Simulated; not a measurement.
# Run report: VCrB2, single-point calculation

- system: VCrB2 (P1, 4 atoms in the cell)
- method: DFT PBE, scalar-relativistic, plane waves, PAW, no spin polarisation

The structure derives from a Materials Project entry. Figures and captions count atoms from 1; the log counts them from 0 in places.

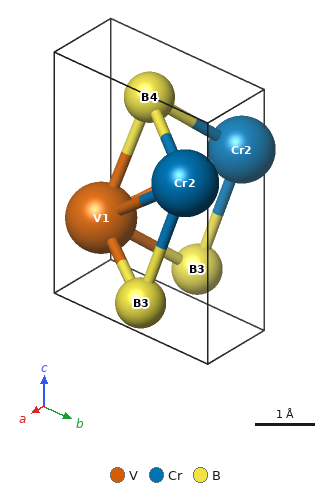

Figure 1. The input geometry (ball-and-stick view of the cell of the calculation, seen slightly off an axis; atoms are numbered from 1 in the order of the input).

**Input file**
```yaml
crystal:
  lattice:
    - [-2.92808635, 0.0, 0.0]
    - [0.0, -2.97297802, 0.0]
    - [0.0, 1.48648901, 3.94872825]
  atoms:
    - { symbol: V, position: [0.5298432403, 0.1325722115, 0.2861939664] }
    - { symbol: Cr, position: [0.0, 0.85369861, 0.70739722] }
    - { symbol: B, position: [0.0, 0.56275173, 0.12550346] }
    - { symbol: B, position: [0.5, 0.43574125, 0.8714825] }
basis:
  ecutwfc: 420
  fft_grid_basis: typed
kpoints:
  mp_grid: { grid: [12, 12, 12] }
hamiltonian:
  xc: pbe
  pseudopotentials: { kind: paw }
scf:
  occupations: { method: gaussian, width: 0.05 }
output:
  forces: true
  stress: true
  eigenvalues: true
  bader: true
  write_density: true
  volumetric_format: npy
```

Hardware: 1 thread of Arm Neoverse V1, 112 GiB of memory available, shared host.

Launch command:
```bash
dft run input.yaml --threads 1 --pin off --max-ram 2560MiB --backend cpu --events-out ev --progress --plain --runs-dir out
```

**What the program printed**
```
Engine: dft, aarch64-unknown-linux-gnu
Pseudopotentials: kind: paw
Pseudopotential: V, paw, valence charge 13, recommended cutoff 420 eV (normal), V.paw
Pseudopotential: Cr, paw, valence charge 14, recommended cutoff 420 eV (normal), Cr.paw
Pseudopotential: B, paw, valence charge 3, recommended cutoff 420 eV (normal), B.paw
Functional definition: PBE
  parameter kappa = 0.804
  parameter beta = 0.06672455060314922
  exchange = pbe_x(kappa = kappa, mu = beta*pi^2/3)
  correlation = pbe_c(beta = beta)
Crystal: 4 atoms, lattice volume = 34.374 Å³
Basis set: ecut = 420 eV, 649 PW (Γ), exchange–correlation on 40×40×60 points (8 copies of the dense FFT grid, shifted against one another)
Bands: 21, of which v1, the nominal top of the filled ones, is band 17 counted from 1 (16 counted from 0)
Symmetry: 1 space group operations
Space group: P1 (ITA 1), of the structure as read, at distance tolerance 3.3e-5 Å
k-points: 868 of 1728 (time reversal used)
Non-local potential: V, projectors of the file, l = 0: 3, l = 1: 2, l = 2: 3, l = 3: 1
Non-local potential: Cr, projectors of the file, l = 0: 3, l = 1: 2, l = 2: 3, l = 3: 1
Non-local potential: B, projectors of the file, l = 0: 2, l = 1: 2, l = 2: 1
PAW form: soft (Blöchl's): semilocal exchange-correlation on the pseudo side does not see the compensation charge
PAW one-centre angular grid: V, 590 points (default); XC on 64 Gauss nodes
PAW one-centre angular grid: Cr, 590 points (default); XC on 64 Gauss nodes
PAW one-centre angular grid: B, 110 points (default); XC on 64 Gauss nodes
Initial density: superposition of atomic densities (neutral atoms: chi_scale 0, normalization atom), corrected by the library's trained network
Initial wavefunctions: pseudopotential atomic-orbital guess
Functional: x = pbe(κ = 0.804, μ = 0.2195149727645171), c = pbe(β = 0.06672455060314922)
SCF iter   1: F=—  HF=-6604.696375 eV  |F-HF|=—  |Δ(HF+E_count)|=         —  Δρ=1.23e-2  dr2=6.15e-2  ethr=1.77e-3  ⟨swp⟩=4.5  Hψ=68941  notcnv=0
preconditioner: auto → Kerker (q_TF=auto, 2.710 Å⁻¹)  [metal: Δε(μ)=0.003 eV  Ē_g=5.797 eV  σ=0.050 eV  W_gap=0.04  n_scr=12 (ndim 8)  ℏωp=26.1 eV  f_vac=0.000  D(μ)=2.04/eV (n_scr^D=26)]
SCF iter   2: F=—  HF=-6604.691554 eV  |F-HF|=—  |Δ(HF+E_count)|=   4.82e-3  Δρ=5.31e-3  dr2=1.27e-2  ethr=1.86e-4  ⟨swp⟩=2.0  Hψ=27378  notcnv=0  defer=249
SCF iter   3: F=—  HF=-6604.690561 eV  |F-HF|=—  |Δ(HF+E_count)|=   9.93e-4  Δρ=8.49e-4  dr2=3.30e-4  ethr=3.86e-5  ⟨swp⟩=1.2  Hψ=18058  notcnv=0  defer=249
SCF iter   4: F=—  HF=-6604.690534 eV  |F-HF|=—  |Δ(HF+E_count)|=   2.66e-5  Δρ=2.32e-4  dr2=1.51e-5  ethr=9.99e-7  ⟨swp⟩=2.5  Hψ=23516  notcnv=0  defer=249
SCF iter   5: F=—  HF=-6604.690541 eV  |F-HF|=—  |Δ(HF+E_count)|=   6.34e-6  Δρ=1.03e-4  dr2=2.94e-6  ethr=4.59e-8  ⟨swp⟩=2.6  Hψ=29265  notcnv=0  defer=251
SCF iter   6: F=-6604.690540 eV  HF=-6604.690540 eV  |F-HF|=2.34e-8  |Δ(HF+E_count)|=   7.97e-7  Δρ=1.64e-5  dr2=8.48e-8  ethr=3.03e-10  ⟨swp⟩=4.0  Hψ=73835  notcnv=0
SCF 1 converged in 6 iterations: F = -6604.690540 eV  dr2 = 8.48e-8
  greatest PAW one-centre occupation: 1.000 electrons in one spin orbital (limit 2), on the Cr atom at site 1 (counted from 0), in its partial waves of l = 0
SCF converged after 6 iterations
Free energy (F): -6604.690540 eV
Harris-Foulkes:  -6604.690540 eV  (|F-HF|=2.34e-8)
Internal energy: -6604.687919 eV  (E = F + TS)
E sigma→0 (E₀):  -6604.689230 eV
Entropy (-TS):   -0.002621 eV (-0.655 meV/atom)
Fermi energy:    17.785617 eV
--- Per-component energies (eV) ---
  E_band       = -249.635594
  E_kinetic    = 784.868108
  E_local      = -2250.815650  (includes V_loc(G=0)·N_el)
  E_nonlocal   = 53.017475
  E_hartree    = 1015.284762
  E_xc         = -338.898392
  E_vxc        = -425.942801  (∫ρ·V_xc dr)
  E_paw        = -2464.210946  (= ΣΔE_a)
  E_vpaw       = -441.329750  (= ΣTr[D̂ρ^β])
  E_aug_tail   = 0.000647  (compensation charges beyond the density's cutoff)
  E_ewald      = -3403.933924
  E_smearing   = -0.002621  (= −TS)
  E_closure    = 0.000000  (closes the sum)
  Σ components = -6604.690540   (vs F -6604.690540, Δ=0.00e0)
--- Forces (eV/Å), atoms counted from 1 ---
  atom   1  V      1.27169426    -0.61807591     0.70206504
  atom   2  Cr    -0.24096690     0.12249800    -0.23410103
  atom   3  B     -0.82514225     0.31080585    -0.21959980
  atom   4  B     -0.20557140     0.18477935    -0.24825125
  max |Σ_I F_I| component: 1.13e-4 eV/Å
--- Stress (GPa, compression-positive) ---
        3.863211      -0.568101       2.082214
       -0.568100       6.690699      -1.383953
        2.082210      -1.383951       3.780683
  P = ⅓ Tr σ = 4.7782 GPa (47.782 kbar)
--- Band table (eV; the first three rows and the last of 868) ---
  k-point 0: bands = ["-54.1495", "-46.5190", "-25.5190", "-25.4805", "-25.4707", "-20.4319", "-20.3057", "-20.2706", "4.7862", "10.8318", "14.1045", "14.3165", "14.5817", "14.8177", "16.2995", "17.3166", "17.7642", "17.9134", "18.8348", "18.8862", "19.4778"]
  k-point 1: bands = ["-54.1495", "-46.5191", "-25.5185", "-25.4806", "-25.4705", "-20.4333", "-20.3056", "-20.2708", "4.8354", "10.7411", "13.9930", "14.4483", "14.6031", "14.8104", "16.2570", "17.3641", "17.7526", "17.9000", "18.7960", "18.8948", "19.5722"]
  k-point 2: bands = ["-54.1494", "-46.5193", "-25.5170", "-25.4808", "-25.4702", "-20.4374", "-20.3053", "-20.2713", "4.9766", "10.4870", "13.9174", "14.5437", "14.6352", "14.8124", "16.1873", "17.4831", "17.7468", "17.8819", "18.6824", "18.9505", "19.8170"]
  k-point 867: bands = ["-54.1270", "-46.4783", "-25.5929", "-25.5899", "-25.4837", "-20.4844", "-20.4688", "-20.3982", "9.0256", "9.1337", "12.9152", "13.0641", "13.7799", "14.0062", "15.6775", "15.7349", "18.7297", "19.0363", "19.6176", "19.8762", "21.2429"]
--- Bader charges: 4 sites ---
  site symbol  charge [e]  shift [e]
     0      V      1.0819     0.0008
     1     Cr      0.6928     0.0020
     2      B     -0.9127     0.0014
     3      B     -0.8620     0.0014
  estimated error of the sums over rays = 9.8e-4 e
```

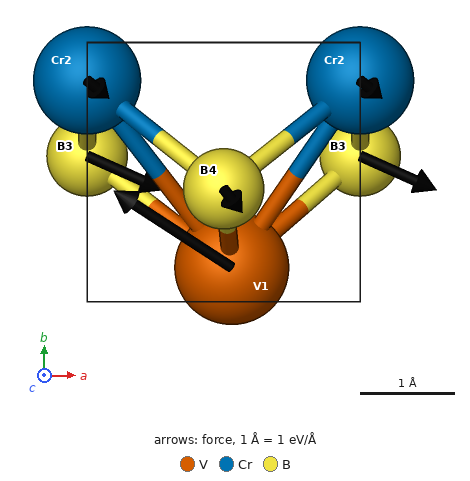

Figure 2. Forces on the atoms as black arrows (ball-and-stick view of the cell of the calculation, along the c axis; atoms are numbered from 1 in the order of the input). The largest act on V1 (1.58 eV/Å); B3 (0.91 eV/Å). The geometry is not a stationary point of this energy.

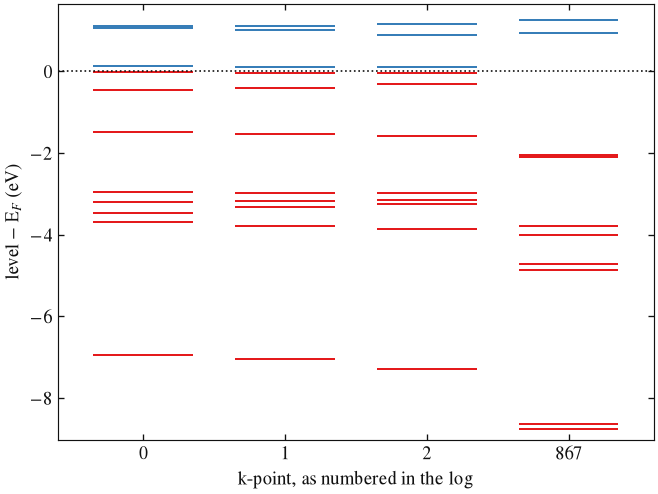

Figure 3. Kohn–Sham levels near the Fermi level (dotted) at the few k-points that the log prints; levels within 0.02 eV of each other stand side by side. The system is metallic on the full mesh.

**Key numbers**

```tsv
quantity	value
outcome	converged
space group (tolerance 0.01 Å)	P1 (1)
electrons treated	33
free energy	−6604.6905 eV
Fermi energy	17.786 eV
gap on the k-point mesh	none (metallic)
pressure	4.78 GPa
largest force (length of the vector)	1.579 eV/Å
wall time	2 min
peak memory	0.84 GiB
```

**Notes**

The run has no spin polarisation, so a magnetic state may lie lower.
